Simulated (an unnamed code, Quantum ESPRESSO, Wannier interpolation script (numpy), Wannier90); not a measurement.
# Spin Hall response of Cs, part 2 of 2

How well does Cs turn a charge current into a spin current?

Quantum ESPRESSO and Wannier90; PBEsol, plane waves, spinors with spin–orbit coupling; Wannier interpolation.

So far. Step 2 (Self-consistent run): The run, held to time reversal, converged; its Fermi energy lies at 2.34 eV on this program's zero.

### Step 7. Check of the interpolation

Level of this step: PBEsol plane-wave DFT on spinors with spin-orbit coupling, PseudoDojo norm-conserving fully relativistic potentials; Wannier interpolation (Wannier90).

Before any sum the model is held against the path.

w.win reads:

```
(the same file with)
geninterp = true
```

On the command line:

```sh
> OMP_NUM_THREADS=1 postw90.x w > geninterp.out
```

The program printed:

```text
[excerpt: banners, tables of k-points and intermediate centres left out]
                                    SYSTEM
                                    ------
                              Lattice Vectors (Ang)
                    a_1    -3.033500   3.033500   3.033500
                    a_2     3.033500  -3.033500   3.033500
                    a_3     3.033500   3.033500  -3.033500
                   Unit Cell Volume:     111.65855  (Ang^3)
                        Reciprocal-Space Vectors (Ang^-1)
                    b_1     0.000000   1.035633   1.035633
                    b_2     1.035633   0.000000   1.035633
                    b_3     1.035633   1.035633   0.000000
 *----------------------------------------------------------------------------*
 |   Site       Fractional Coordinate          Cartesian Coordinate (Ang)     |
 +----------------------------------------------------------------------------+
 | cs   1   0.00000   0.00000   0.00000   |    0.00000   0.00000   0.00000    |
 *----------------------------------------------------------------------------*
 *-------------------------------- POSTW90 -----------------------------------*
 |  Number of Wannier Functions               :                 8             |
 |  Number of electrons per state             :                 1             |
 |  Scissor shift applied to conduction bands :             0.000             |
 |  Number of valence bands                   :       not defined             |
 |  Fermi energy (eV)                         :             0.000             |
 |  Output verbosity (1=low, 5=high)          :                 1             |
 |  Timing Level (1=low, 5=high)              :                 1             |
 |  Optimisation (0=memory, 3=speed)          :                 3             |
[... cut ...]
 |  Global interpolation k-points defined     :                 F             |
 *----------------------------------------------------------------------------*
 *----------------------------------------------------------------------------*
 *------------------------Generic Band Interpolation--------------------------*
 |  Compute Properties at given k-points      :                 T             |
 |  Calculate band gradients                  :                 F             |
 |  Write data into a single file             :                 T             |
 *----------------------------------------------------------------------------*
 *---------------------------------- K-MESH ----------------------------------*
 +----------------------------------------------------------------------------+
 |                    Distance to Nearest-Neighbour Shells                    |
 |                    ------------------------------------                    |
 |          Shell             Distance (Ang^-1)          Multiplicity         |
 |          -----             -----------------          ------------         |
 +----------------------------------------------------------------------------+
 | The b-vectors are chosen automatically                                     |
 | The following shells are used:                       1                     |
 +----------------------------------------------------------------------------+
 |                        Shell   # Nearest-Neighbours                        |
 |                        -----   --------------------                        |
 |                          1              12                                 |
 +----------------------------------------------------------------------------+
 | Completeness relation is fully satisfied [Eq. (B1), PRB 56, 12847 (1997)]  |
 +----------------------------------------------------------------------------+
 |                  b_k Vectors (Ang^-1) and Weights (Ang^2)                  |
 |                  ----------------------------------------                  |
 |            No.         b_k(x)      b_k(y)      b_k(z)        w_b           |
 |            ---        --------------------------------     --------        |
 +----------------------------------------------------------------------------+
 |                           b_k Directions (Ang^-1)                          |
 |                           -----------------------                          |
 |            No.           x           y           z                         |
 |            ---        --------------------------------                     |
 +----------------------------------------------------------------------------+
 Reading restart information from file w.chk :
 written on   at 20:15:19 ... done
 *---------------------------------------------------------------------------*
 |                      Generic Band Interpolation routines                  |
 *---------------------------------------------------------------------------*
 |                                All done.                                  |
 *---------------------------------------------------------------------------*
 All done: postw90 exiting
```

Wannier model against the run's bands. Electronic bands along the path, in eV, zero at the Fermi level; # counts the bands kept:

```tsv
point	#1	#2	#3	#4	#5
Γ	-1.76	-1.76	2.45	2.45	2.45
H	-0.23	0.09	0.87	1.81	2.41
N	-0.34	0.03	0.70	0.88	1.53
Γ	-1.76	-1.76	2.45	2.45	2.45
P	0.40	0.68	0.88	0.98	1.11
H	-0.23	0.09	0.87	1.81	2.41
```

The same for DFT:

```tsv
point	#1	#2	#3	#4	#5
Γ	-1.76	-1.76	2.45	2.45	2.45
H	0.58	0.58	0.58	0.58	2.80
N	-0.03	-0.03	0.85	0.85	1.60
Γ	-1.76	-1.76	2.45	2.45	2.45
P	0.86	0.86	0.99	0.99	0.99
H	0.58	0.58	0.58	0.58	2.80
```

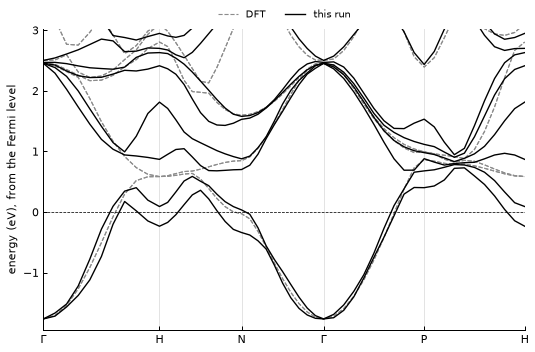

Electronic bands along the path; dashed: DFT.

Read from the output:

- miss along the path near the Fermi energy, r.m.s.: 0.2115 eV
- miss along the path near the Fermi energy, largest: 0.8187 eV

### Step 8. Interpolation on dense meshes

Now the model is summed over the zone. Several meshes show the convergence; the finer ones use the symmetry of the state to skip equivalent points.

A script takes Wannier90's subspace and gauge as they are, with no iterations of its own, and reads the exact spin matrices. Pairs of states closer than 0.02 eV are damped in the spin and orbital sums (the key broadening serves the optics alone). Meshes are rounded to multiples of the Wannier mesh, and the results are averaged over the point group, which imposes its zeros and equalities. The key l_leaves_out drops the listed p shells from the orbital operator. 

berry.in reads:

```
seed = w
model = wannier90
reduce_mesh = true
fermi_energy = 2.34218
temperature = 300
threads = 2
electrons = 1
meshes = 24 24 24  48 48 48  72 72 72
outer_window = 0.38 7.59
frozen_window = 0.38 4.69
l_leaves_out = 2  # p shells of the metals
broadening = 0.2
```

On the command line:

```sh
> python berry.py berry.in
```

The program printed:

```text
Wannier interpolation of Berry-phase quantities

 bands 18, functions 8, k-points 27 (3 3 3), neighbours 12
 states in the outer window: 12 to 14; frozen: 2 to 6
 subspace: Omega_I = 33.3562 A^2 [...]; least singular value of the projections 5.68e-10; [...]; share on the trial orbitals 0.6829
 total spread 45.8008 A^2
   n      centre (A)                     spread (A^2)
   1    1.5440   -1.5253   -1.4918     4.7194
   2    1.5432    1.5479   -1.5153     5.6855
   3    1.4224   -1.4961    1.5780     5.5272
   4   -0.1657    1.9314   -1.9490     6.6358
   5   -0.0006    0.0010    0.0040     5.0062
   6   -1.3426    2.5316    0.9030     6.7011
[...]
sums are averaged over 96 operations of the point group (48 with time reversal)
 Fermi level of the model for 1 electrons at 300 K: 2.2552 eV (-87 meV from the typed one)
 model ready after 1 s

 anomalous Hall conductivity at the Fermi level (S/cm)
   mesh            T = 0: yz          zx          xy    |  T: yz          zx          xy       seconds   points summed
   24   24   24          0.0         0.0         0.0  |         0.0         0.0         0.0       2.2     13824
   48   48   48          0.0         0.0         0.0  |         0.0         0.0         0.0       0.8      3915
   72   72   72          0.0         0.0         0.0  |         0.0         0.0         0.0       1.9     11151
 mesh 24 24 24: spin Hall z:xy x:yz y:zx      15.5      15.5      15.5; orbital       0.0       0.0       0.0; Nernst   0.000   0.000   0.000
 mesh 48 48 48: spin Hall z:xy x:yz y:zx      35.8      35.8      35.8; orbital       0.0       0.0       0.0; Nernst   0.000   0.000   0.000
 mesh 72 72 72: spin Hall z:xy x:yz y:zx      37.2      37.2      37.2; orbital       0.0       0.0       0.0; Nernst   0.000   0.000   0.000
 largest part removed by the averaging on the shifted mesh 24 24 24 (noise of model and mesh): ahc 26, shc 163, ohc 0

 at the Fermi level, T = 300 K: states below 1.000, density of states 1.211 /eV a cell
[...]
plasma energies xx yy zz (eV):    3.132    3.132    3.132
[...]
spin Hall conductivity ((hbar/e) S/cm); rows current, columns field
   x         0.0        0.0        0.0
             0.0        0.0       37.2
             0.0      -37.2        0.0
   y         0.0        0.0      -37.2
             0.0        0.0        0.0
            37.2        0.0        0.0
   z         0.0       37.2        0.0
           -37.2        0.0        0.0
             0.0        0.0        0.0
 orbital (atom-centred) Hall conductivity ((hbar/e) S/cm); rows current, columns field
   x         0.0        0.0        0.0
             0.0        0.0        0.0
             0.0        0.0        0.0
   y         0.0        0.0        0.0
             0.0        0.0        0.0
             0.0        0.0        0.0
   z         0.0        0.0        0.0
             0.0        0.0        0.0
             0.0        0.0        0.0
[...]
done after 6 s
```

The job ended after 6.2 s (2 threads; peak memory 0.08 GiB).

The model misses the run's bands near the Fermi energy by more than 50 meV r.m.s. or 400 meV, so its sums are not taken as properties.

This step gave:

```
least singular value of the projections            : 5.68e-10
miss along the path near the Fermi energy, r.m.s.  : 0.2115 eV
miss along the path near the Fermi energy, largest : 0.8187 eV
```

### Step 9. Spin Hall conductivity by postw90

postw90 gives one component by its own formula, as a check of size and sign.

w.win reads:

```
(the same file with)
berry = true
berry_task = shc
shc_method = qiao
berry_kmesh = 36 36 36
shc_alpha = 1
shc_beta = 2
shc_gamma = 3
kubo_adpt_smr = false
kubo_smr_fixed_en_width = 0.1
fermi_energy_min = 1.3422
fermi_energy_max = 3.3422
fermi_energy_step = 0.1
```

On the command line:

```sh
> OMP_NUM_THREADS=1 mpirun -n 2 postw90.x w > shc.out
```

The program printed:

```text
[excerpt: banners, tables of k-points and intermediate centres left out]
                                    SYSTEM
                                    ------
                              Lattice Vectors (Ang)
                    a_1    -3.033500   3.033500   3.033500
                    a_2     3.033500  -3.033500   3.033500
                    a_3     3.033500   3.033500  -3.033500
                   Unit Cell Volume:     111.65855  (Ang^3)
                        Reciprocal-Space Vectors (Ang^-1)
                    b_1     0.000000   1.035633   1.035633
                    b_2     1.035633   0.000000   1.035633
                    b_3     1.035633   1.035633   0.000000
 *----------------------------------------------------------------------------*
 |   Site       Fractional Coordinate          Cartesian Coordinate (Ang)     |
 +----------------------------------------------------------------------------+
 | cs   1   0.00000   0.00000   0.00000   |    0.00000   0.00000   0.00000    |
 *----------------------------------------------------------------------------*
 *-------------------------------- POSTW90 -----------------------------------*
 |  Number of Wannier Functions               :                 8             |
 |  Number of electrons per state             :                 1             |
 |  Scissor shift applied to conduction bands :             0.000             |
 |  Number of valence bands                   :       not defined             |
 |  Fermi energy     :      21 steps from    1.342 to    3.342 eV             |
 |  Output verbosity (1=low, 5=high)          :                 1             |
 |  Timing Level (1=low, 5=high)              :                 1             |
 |  Optimisation (0=memory, 3=speed)          :                 3             |
[... cut ...]
 +----------------------------------------------------------------------------+
 | Completeness relation is fully satisfied [Eq. (B1), PRB 56, 12847 (1997)]  |
 +----------------------------------------------------------------------------+
 |                  b_k Vectors (Ang^-1) and Weights (Ang^2)                  |
 |                  ----------------------------------------                  |
 |            No.         b_k(x)      b_k(y)      b_k(z)        w_b           |
 |            ---        --------------------------------     --------        |
 +----------------------------------------------------------------------------+
 |                           b_k Directions (Ang^-1)                          |
 |                           -----------------------                          |
 |            No.           x           y           z                         |
 |            ---        --------------------------------                     |
 +----------------------------------------------------------------------------+
 Reading restart information from file w.chk :
 written on   at 20:15:19 ... done
 Reading overlaps from w.mmn in get_AA_R
 Reading spin matrices from w.spn in get_SS_R : Created
 Reading spin matrices from w.spn in get_SHC_R : Created
 Reading overlaps from w.mmn in get_SHC_R
 Properties calculated in module  b e r r y
   * Spin Hall Conductivity
     Qiao's SHC (Phys.Rev.B 98.214402)
     Fermi energy scan
 Calculation started
 Interpolation grid: 36 36 36
 Using fixed smearing
       fixed smearing width    0.100 eV
 Output data files related to Spin Hall conductivity:
   * w-shc-fermiscan.dat
 All done: postw90 exiting
```

T = 0 K, mesh [36, 36, 36]. The spin Hall conductivity, z:xy by shift of the Fermi energy, zero at the Fermi energy typed for the model:

```tsv
shift of the Fermi energy (eV)	spin Hall conductivity, z:xy ((hbar/e) S/cm)
-1.000	13.5
-0.900	19.2
-0.800	27.1
-0.700	41.3
-0.600	51.1
-0.500	38.7
-0.400	21.4
-0.300	21.5
-0.200	15.2
-0.100	14.5
0.000	13.8
0.100	8.5
0.200	16.6
0.300	43.8
0.400	98
0.500	176
0.600	152
0.700	136
0.800	114
0.900	173
1.000	176
```

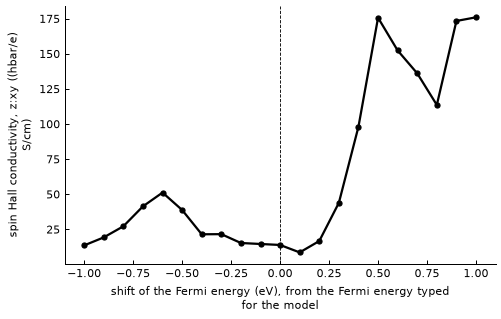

Spin Hall conductivity, z:xy, plotted against shift of the Fermi energy.

The scan is centred on the Fermi energy typed for the model. At zero temperature and on this coarse mesh it is a rough check.

### Step 10. What came out

```
Hall conductivities : none obtained
```

**Reading.** No Hall value is taken from this chain: the model missed its limits, as told above.

[Logs and program files are shortened in this print: banners, set-up blocks, solver, clock and traceback lines can be left out without a mark of their own.]

[Logs are printed without paths, hosts, clocks, repeated set-up lines and the standing remarks that a program may print on its own settings, such as how far it seeks lower states.]

[Hosts, paths, dates, database ids (printed as entryN), source tags and the programs' standing remarks are cut or masked in the printed files.]

[Where a cell is said to come from a database of computed structures, the database is the Materials Project.]

[Lattice constants of own cells that a recipe calls measured were typed without a cited source.]

[This study's Quantum ESPRESSO runs used version 7.5.]
